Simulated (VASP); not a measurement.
# Y2Ti2S2O5: the band gap up a ladder of functionals

How does the gap of Y2Ti2S2O5 depend on the functional? The levels: LDA, r2SCAN, TB-mBJ, SCAN, HSE06 and LDA + SOC. The start is a computed cell from the Materials Project.

Method: LDA; plane waves and PAW (Y_sv, Ti_sv, S, O), in the first sound run; inputs show where later runs differ, in VASP 6.6.1.

## Step 1: Starting point

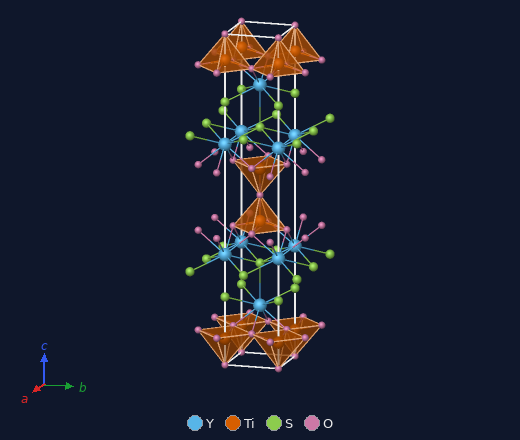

The starting structure, seen slightly off an axis (yttrium blue, titanium orange, sulfur green, oxygen pink). This picture shows the conventional cell, with its axes. Some periodic images of atoms are drawn too.

As a file:

```
Y Ti S O
1.0
     0.00000   -3.79600    0.00000
    -3.79600    0.00000    0.00000
     1.89800   -1.89800  -11.54533
Y Ti S O
2 2 2 5
Cartesian
  0.0000 -3.7960 -7.6962
  -1.8980 -1.8980 -3.8492
  0.0000 -3.7960 -1.8128
  -1.8980 -1.8980 -9.7326
  0.0000 -3.7960 -4.7393
  -1.8980 -1.8980 -6.8060
  0.0000 0.0000 0.0000
  -1.8980 -3.7960 -2.2905
  -1.8980 -3.7960 -9.2549
  0.0000 -1.8980 -2.2905
  0.0000 -1.8980 -9.2549
```

## Step 2: Bands with LDA, k 4×4×4

Levels along the symmetry lines show where the bands peak and cross; KPOINTS_OPT computes them in the converged potential. LDA, the lowest rung, knows the local density alone.

Input file INCAR:

```
SYSTEM = Y2Ti2S2O5
PREC = Accurate
ENCUT = 520
EDIFF = 1E-06
NELM = 100
ISMEAR = 0
SIGMA = 0.02
LREAL = .FALSE.
ALGO = Normal
GGA = CA
NBANDS = 70
LASPH = .TRUE.
LORBIT = 11
LWAVE = .FALSE.
LCHARG = .FALSE.
KPAR = 8
```

Input file POSCAR:

```
Y2Ti2S2O5
1.0
    0.0000000000     -3.7960040000      0.0000000000
   -3.7960040000      0.0000000000      0.0000000000
    1.8980020000     -1.8980020000    -11.5453300000
Y Ti S O
2 2 2 5
Direct
    0.6666980000      0.3333020000      0.6666040000
    0.3333020000      0.6666980000      0.3333960000
    0.9214930000      0.0785070000      0.1570140000
    0.0785070000      0.9214930000      0.8429860000
    0.7947520000      0.2052480000      0.4104960000
    0.2052480000      0.7947520000      0.5895040000
    0.0000000000      0.0000000000      0.0000000000
    0.9008050000      0.5991950000      0.1983900000
    0.5991950000      0.9008050000      0.8016100000
    0.4008050000      0.0991950000      0.1983900000
    0.0991950000      0.4008050000      0.8016100000
```

Input file KPOINTS:

```
Automatic mesh
0
Gamma
4 4 4
0 0 0
```

Input file KPOINTS_OPT:

```
Line mode
12
Line-mode
Reciprocal
  0.00000000   0.00000000   0.00000000 GAMMA
 -0.50000000  -0.50000000   0.00000000 X

 -0.50000000  -0.50000000   0.00000000 X
 -0.48648704  -0.51351296   0.01351296 Y

 -0.48648704  -0.51351296   0.01351296 Y
  0.00000000  -0.51351296   0.25675648 S

  0.00000000  -0.51351296   0.25675648 S
  0.00000000   0.00000000   0.00000000 GAMMA

  0.00000000   0.00000000   0.00000000 GAMMA
  0.00000000   0.00000000  -0.50000000 Z

  0.00000000   0.00000000  -0.50000000 Z
  0.00000000  -0.48648704  -0.25675648 S1

  0.00000000  -0.48648704  -0.25675648 S1
  0.00000000  -0.50000000   0.00000000 N

  0.00000000  -0.50000000   0.00000000 N
 -0.50000000  -0.50000000  -0.25000000 P

 -0.50000000  -0.50000000  -0.25000000 P
 -0.48648704  -0.48648704  -0.50000000 Y1

 -0.48648704  -0.48648704  -0.50000000 Y1
  0.00000000   0.00000000  -0.50000000 Z

 -0.50000000  -0.50000000   0.00000000 X
 -0.50000000  -0.50000000  -0.25000000 P
```

The projector-augmented-wave data sets are Y_sv, Ti_sv, S and O (PBE family, release 64).

Command:

```bash
$ mpirun -np 8 vasp_std
```

Log:

```text
[banner, memory and clock lines left out]
running    8 mpi-ranks, on    1 nodes
 distrk:  each k-point on    1 cores,    8 groups
 distr:  one band on    1 cores,    1 groups

 POSCAR found type information on POSCAR Y TiS O
 POSCAR found :  4 types and      11 ions
|                                                                             |
|           W    W    AA    RRRRR   N    N  II  N    N   GGGG   !!!           |
|           W    W   A  A   R    R  NN   N  II  NN   N  G    G  !!!           |
|           W    W  A    A  R    R  N N  N  II  N N  N  G       !!!           |
|           W WW W  AAAAAA  RRRRR   N  N N  II  N  N N  G  GGG   !            |
|           WW  WW  A    A  R   R   N   NN  II  N   NN  G    G                |
|           W    W  A    A  R    R  N    N  II  N    N   GGGG   !!!           |
|                                                                             |
|     For optimal performance we recommend to set                             |
|       NCORE = 2 up to number-of-cores-per-socket                            |
|     NCORE specifies how many cores store one orbital (NPAR=cpu/NCORE).      |
|     This setting can greatly improve the performance of VASP for DFT.       |
|     The default, NCORE=1 might be grossly inefficient on modern             |
|     multi-core architectures or massively parallel machines. Do your        |
|     Unfortunately you need to use the default for GW and RPA                |
|     calculations (for HF NCORE is supported but not extensively tested      |
|     yet).                                                                   |
|                                                                             |

|                                                                             |
|               ----> ADVICE to this user running VASP <----                  |
|                                                                             |
|     You enforced a specific xc type in the INCAR file but a different       |
|     [... a line on the potential file left out ...]
|     I HOPE YOU KNOW WHAT YOU ARE DOING!                                     |
|                                                                             |

 LDA part: xc-table for (Slater(with rela. corr.)+CA(PZ))
 , standard interpolation
 POSCAR, INCAR and KPOINTS ok, starting setup
 FFT: planning ... GRIDC
 FFT: planning ... GRID_SOFT
 FFT: planning ... GRID
 WAVECAR not read
 entering main loop
       N       E                     dE             d eps       ncg     rms          rms(c)
DAV:   1     0.893519875736E+03    0.89352E+03   -0.41457E+04  1820   0.132E+03
DAV:   2     0.682111292131E+01   -0.88670E+03   -0.81834E+03  1924   0.384E+02
DAV:   3    -0.112980464137E+03   -0.11980E+03   -0.11694E+03  2302   0.138E+02
DAV:   4    -0.122951394010E+03   -0.99709E+01   -0.99147E+01  2880   0.345E+01
DAV:   5    -0.123349337623E+03   -0.39794E+00   -0.39748E+00  2496   0.589E+00    0.501E+01
DAV:   6    -0.103290913808E+03    0.20058E+02   -0.59555E+01  2414   0.534E+01    0.334E+01
DAV:   7    -0.103058301473E+03    0.23261E+00   -0.17206E+01  2338   0.244E+01    0.269E+01
DAV:   8    -0.103234920263E+03   -0.17662E+00   -0.66831E+00  2418   0.175E+01    0.986E+00
DAV:   9    -0.102339883016E+03    0.89504E+00   -0.57817E+00  2374   0.121E+01    0.200E+00
DAV:  10    -0.102286953829E+03    0.52929E-01   -0.23132E-01  2178   0.267E+00    0.116E+00
DAV:  11    -0.102281324156E+03    0.56297E-02   -0.38731E-02  2184   0.117E+00    0.478E-01
DAV:  12    -0.102279987815E+03    0.13363E-02   -0.98485E-03  2496   0.565E-01    0.310E-01
DAV:  13    -0.102279885475E+03    0.10234E-03   -0.17122E-03  2360   0.175E-01    0.164E-01
DAV:  14    -0.102279928939E+03   -0.43464E-04   -0.50196E-04  2172   0.965E-02    0.620E-02
DAV:  15    -0.102279906211E+03    0.22728E-04   -0.11369E-04  2632   0.631E-02    0.331E-02
DAV:  16    -0.102279911504E+03   -0.52930E-05   -0.35729E-05  2196   0.248E-02    0.128E-02
DAV:  17    -0.102279911264E+03    0.24034E-06   -0.62223E-06  2114   0.120E-02
   1 F= -.10227991E+03 E0= -.10227991E+03  d E =-.113761E-32
 Start KPOINTS_OPT (optional k-point list driver)
k-point batch [1-13\132]
       N       E                     dE             ncg
DAV:   1    -0.156889261697E+04   -0.25465E+05     1820
DAV:   2    -0.124539983305E+05   -0.10885E+05     1924
DAV:   3    -0.138999418914E+05   -0.14459E+04     2306
DAV:   4    -0.140466015980E+05   -0.14666E+03     2728
DAV:   5    -0.140535668207E+05   -0.69652E+01     2472
DAV:   6    -0.140537288143E+05   -0.16199E+00     2570
DAV:   7    -0.140537324647E+05   -0.36504E-02     2408
DAV:   8    -0.140537325188E+05   -0.54060E-04     2544
DAV:   9    -0.140537325196E+05   -0.79068E-06     1672
[...]
k-point batch [131-132\132]
       N       E                     dE             ncg
DAV:   1     0.320908673395E+05   -0.67703E+04      280
DAV:   2     0.304212254968E+05   -0.16696E+04      296
DAV:   3     0.301953600737E+05   -0.22587E+03      364
DAV:   4     0.301733649596E+05   -0.21995E+02      408
DAV:   5     0.301724154338E+05   -0.94953E+00      400
DAV:   6     0.301723935275E+05   -0.21906E-01      380
DAV:   7     0.301723929890E+05   -0.53842E-03      384
DAV:   8     0.301723929806E+05   -0.84444E-05      370
DAV:   9     0.301723929805E+05   -0.13732E-06      280
```

It took 2 min on 8 MPI ranks of Intel Xeon 6975P-C (Granite Rapids), shared host; peak memory 3.6 GiB; 13 min of CPU time.

The logs omit lines about the potential files and the build; timing stands in the text.

Parts of OUTCAR (step 2):

```text
ion  position               nearest neighbor table
   1  0.667  0.333  0.667-   9 2.46  11 2.46  11 2.46   9 2.46   6 2.83   6 2.83   6 2.83   6 2.83
                             5 2.96   4 3.37   4 3.37   4 3.37   4 3.37
   2  0.333  0.667  0.333-   8 2.46  10 2.46  10 2.46   8 2.46   5 2.83   5 2.83   5 2.83   5 2.83
                             6 2.96   3 3.37   3 3.37   3 3.37   3 3.37
   3  0.921  0.079  0.157-   7 1.81   8 1.96  10 1.96  10 1.96   8 1.96   2 3.37   2 3.37   2 3.37
                             2 3.37
   4  0.079  0.921  0.843-   7 1.81   9 1.96  11 1.96  11 1.96   9 1.96   1 3.37   1 3.37   1 3.37
                             1 3.37
   5  0.795  0.205  0.410-   2 2.83   2 2.83   2 2.83   2 2.83   1 2.96
   6  0.205  0.795  0.590-   1 2.83   1 2.83   1 2.83   1 2.83   2 2.96
   7  0.000  0.000  0.000-   3 1.81   4 1.81
   8  0.901  0.599  0.198-   3 1.96   3 1.96   2 2.46   2 2.46
   9  0.599  0.901  0.802-   4 1.96   4 1.96   1 2.46   1 2.46
  10  0.401  0.099  0.198-   3 1.96   3 1.96   2 2.46   2 2.46
  11  0.099  0.401  0.802-   4 1.96   4 1.96   1 2.46   1 2.46

  LATTYP: Found a body centered tetragonal cell.
 ALAT       =     3.7960040000
 C/A-ratio  =     6.0828861087

 Subroutine GETGRP returns: Found 16 space group operations
 (whereof 16 operations were pure point group operations)

The static configuration has the point symmetry D_4h.

 Found     13 irreducible k-points:

   k-points           NKPTS =     13   k-points in BZ     NKDIM =     13   number of bands    NBANDS=     70

   dimension x,y,z NGX =    28 NGY =   28 NGZ =   90
   dimension x,y,z NGXF=    56 NGYF=   56 NGZF=  180

   ENCUT  =  520.0 eV  38.22 Ry    6.18 a.u.   7.06  7.06 22.04*2*pi/ulx,y,z

   NELECT =      88.0000    total number of electrons

 k-points in reciprocal lattice and weights: Automatic mesh
   0.00000000  0.00000000  0.00000000       0.016
   0.25000000  0.00000000  0.00000000       0.125
   0.50000000  0.00000000  0.00000000       0.062
   0.25000000  0.25000000  0.00000000       0.062
   0.50000000  0.25000000  0.00000000       0.250
  -0.25000000  0.25000000 -0.00000000       0.125
   0.50000000  0.50000000  0.00000000       0.031
   0.00000000  0.00000000  0.25000000       0.031
   0.50000000  0.00000000  0.25000000       0.062
  -0.25000000  0.00000000  0.25000000       0.125
  -0.25000000  0.25000000  0.25000000       0.062
   0.50000000  0.50000000  0.25000000       0.031
   0.00000000  0.00000000  0.50000000       0.016

 average (electrostatic) potential at core
       1 -35.3352       2 -35.3352       3 -77.5601       4 -77.5601       5 -85.8633
       6 -85.8633       7 -71.3125       8 -70.8742       9 -70.8742      10 -70.8742
      11 -70.8742

 E-fermi :   4.0075

 k-point     1 :       0.0000    0.0000    0.0000
  band No.  band energies     occupation
    ...
     40       2.5548      2.00000
     41       2.5548      2.00000
     42       3.5123      2.00000
     43       3.8411      2.00000
     44       3.8411      2.00000
     45       4.5011      0.00000
     46       4.5254      0.00000
     47       5.7601      0.00000
     48       5.7601      0.00000
     49       6.1217      0.00000
    ...

 k-point     2 :       0.2500    0.0000    0.0000
  band No.  band energies     occupation
    ...
     40       1.7695      2.00000
     41       2.4020      2.00000
     42       2.9804      2.00000
     43       3.1469      2.00000
     44       3.5408      2.00000
     45       5.1563      0.00000
     46       5.3043      0.00000
     47       5.3220      0.00000
     48       5.7870      0.00000
     49       6.1021      0.00000
    ...

 k-point     3 :       0.5000    0.0000    0.0000
  band No.  band energies     occupation
    ...
     40       1.7530      2.00000
     41       2.4572      2.00000
     42       2.4624      2.00000
     43       2.8758      2.00000
     44       3.0345      2.00000
     45       5.4065      0.00000
     46       5.8143      0.00000
     47       5.9194      0.00000
     48       5.9484      0.00000
     49       6.5428      0.00000
    ...

  Total       -9.1814064     -9.1814064     -8.9780517      0.0000000      0.0000000      0.0000000
  in kB      -88.4219567    -88.4219567    -86.4635401      0.0000000      0.0000000      0.0000000
  external PRESSURE =     -87.7691512 kB  Pullay stress =       0.0000000 kB

  energy-cutoff  :      520.00
  volume of cell :      166.36
      direct lattice vectors                 reciprocal lattice vectors
     0.000000000 -3.796004000  0.000000000     0.000000000 -0.263434917  0.043307554
    -3.796004000  0.000000000  0.000000000    -0.263434917  0.000000000 -0.043307554
     1.898002000 -1.898002000-11.545330000     0.000000000  0.000000000 -0.086615108

 POSITION                                       TOTAL-FORCE (eV/Angst)
 -----------------------------------------------------------------------------------
     -0.00000     -3.79600     -7.69616        -0.000000      0.000000     -0.419863
     -1.89800     -1.89800     -3.84917         0.000000     -0.000000      0.419863
     -0.00000     -3.79600     -1.81278         0.000000     -0.000000     -0.016391
     -1.89800     -1.89800     -9.73255        -0.000000      0.000000      0.016391
      0.00000     -3.79600     -4.73931         0.000000      0.000000      0.118932
     -1.89800     -1.89800     -6.80602         0.000000      0.000000     -0.118932
      0.00000      0.00000      0.00000         0.000000      0.000000      0.000000
     -1.89800     -3.79600     -2.29048         0.000000     -0.000000     -0.164382
     -1.89800     -3.79600     -9.25485        -0.000000      0.000000      0.164382
      0.00000     -1.89800     -2.29048         0.000000     -0.000000     -0.164382
      0.00000     -1.89800     -9.25485        -0.000000      0.000000      0.164382
 -----------------------------------------------------------------------------------
    total drift:                                0.000000      0.000000     -0.000000

  FREE ENERGIE OF THE ION-ELECTRON SYSTEM (eV)
  ---------------------------------------------------
  free  energy   TOTEN  =      -102.2799112637 eV

  energy  without entropy=     -102.2799112637  energy(sigma->0) =     -102.27991126

 total charge
# of ion       s       p       d       f       tot
--------------------------------------------------
    1        2.156   6.366   0.920   0.092   9.534
    2        2.156   6.366   0.920   0.092   9.534
    3        2.228   6.279   1.806   0.000  10.314
    4        2.228   6.279   1.806   0.000  10.314
    5        1.313   2.434   0.000   0.000   3.747
    6        1.313   2.434   0.000   0.000   3.747
    7        1.568   3.441   0.000   0.000   5.009
    8        1.552   3.463   0.000   0.000   5.015
    9        1.552   3.463   0.000   0.000   5.015
   10        1.552   3.463   0.000   0.000   5.015
   11        1.552   3.463   0.000   0.000   5.015
--------------------------------------------------
tot         19.170  47.450   5.451   0.184  72.256

[... 3 further parts left out ...]
```

The cell is typed on its shortest vectors, so the axes of tensors and the coordinates of k-points follow the printed cell and not the standard setting. The PAW data sets were made with PBE, though LDA sets exist; this is a small mismatch. At this level the cell is under a tension of 8.8 GPa, so at these settings it is away from equilibrium.

Numbers from this step:

```yaml
electronic_steps: 17
electrons: 88
bands: 70
irreducible_k_points: 13
symmetry_operations: 16
free_energy_toten: -102.2799 eV
fermi_energy: 4.008 eV
pressure: -8.777 GPa
metallic: no
least_gap_on_mesh_and_path: 0.6594 eV
least_direct_gap_on_mesh_and_path: 0.6594 eV
valence_top_at_k: 0, 0, 0
conduction_bottom_at_k: 0, 0, 0
least_direct_gap_at_k: 0, 0, 0
```

Electronic bands along the path, in eV, zero at the valence-band top; v1 is the highest filled band, c1 the lowest empty one:

```tsv
point	v4	v3	v2	v1	c1	c2	c3	c4
Γ	-1.29	-0.33	0.00	0.00	0.66	0.68	1.92	1.92
X	-1.49	-1.49	-1.24	-1.22	1.60	1.60	2.33	2.63
Y	-1.49	-1.49	-1.24	-1.22	1.60	1.60	2.33	2.63
S	-1.40	-1.36	-0.92	-0.87	1.57	1.97	2.07	2.11
Γ	-1.29	-0.33	0.00	0.00	0.66	0.68	1.92	1.92
Z	-1.27	-0.42	0.00	0.00	0.66	0.68	1.92	1.92
S1	-1.40	-1.36	-0.92	-0.87	1.57	1.97	2.07	2.11
N	-1.38	-1.38	-0.97	-0.81	1.56	1.97	2.08	2.11
P	-1.49	-1.49	-1.23	-1.23	1.60	1.60	2.34	2.57
Y1	-1.49	-1.49	-1.24	-1.22	1.60	1.60	2.33	2.63
Z	-1.27	-0.42	0.00	0.00	0.66	0.68	1.92	1.92
jump to X	-1.49	-1.49	-1.24	-1.22	1.60	1.60	2.33	2.63
P	-1.49	-1.49	-1.23	-1.23	1.60	1.60	2.34	2.57
```

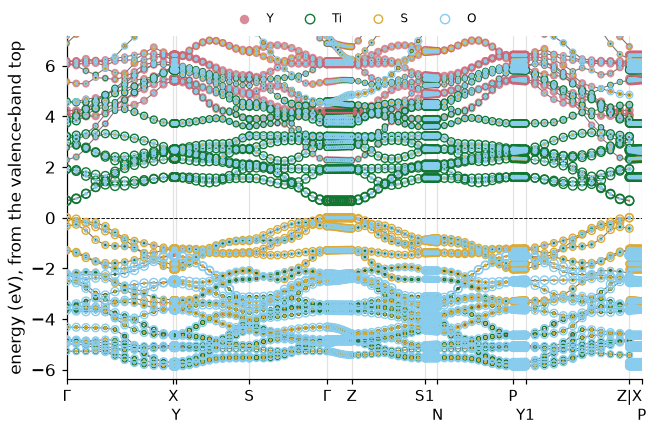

Electronic bands along the path; dots are coloured as in the legend, and their area grows with the weight.

Force by atom:

```tsv
atom	x (eV/Å)	y (eV/Å)	z (eV/Å)	size
Y1	0.000	0.000	-0.420	0.420
Y2	0.000	0.000	0.420	0.420
Ti3	0.000	0.000	-0.016	0.016
Ti4	0.000	0.000	0.016	0.016
S5	0.000	0.000	0.119	0.119
S6	0.000	0.000	-0.119	0.119
O7	0.000	0.000	0.000	0.000
O8	0.000	0.000	-0.164	0.164
O9	0.000	0.000	0.164	0.164
O10	0.000	0.000	-0.164	0.164
O11	0.000	0.000	0.164	0.164
```

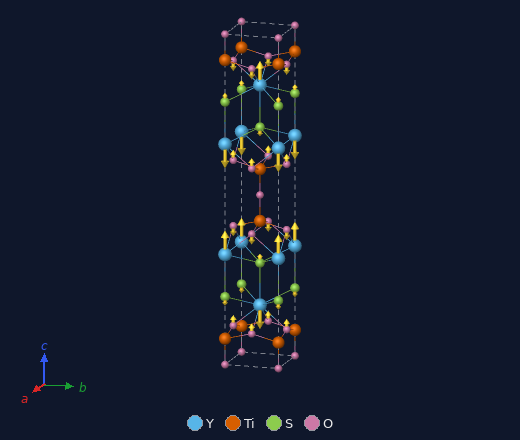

Force as arrows, the longest 0.420 eV/Å. Some periodic images of atoms are drawn too.

The gap is 0.66 eV, direct at Γ.

(Continued in part 2 of 4.)

[Lines on the potential files, build, host, timing and source positions are cut from VASP's logs without a mark.]

[Logs are printed without paths, hosts, clocks, repeated set-up lines and the standing remarks that a program may print on its own settings, such as how far it seeks lower states.]

[Hosts, paths, dates, database ids (printed as entryN), source tags and the programs' standing remarks are cut or masked in the printed files.]

[A measured line is paired with the nearest computed mode of its activity, which favours agreement.]

[In band tables of VASP the shares of atoms and orbitals are scaled to a sum of 1 inside the atoms' spheres.]
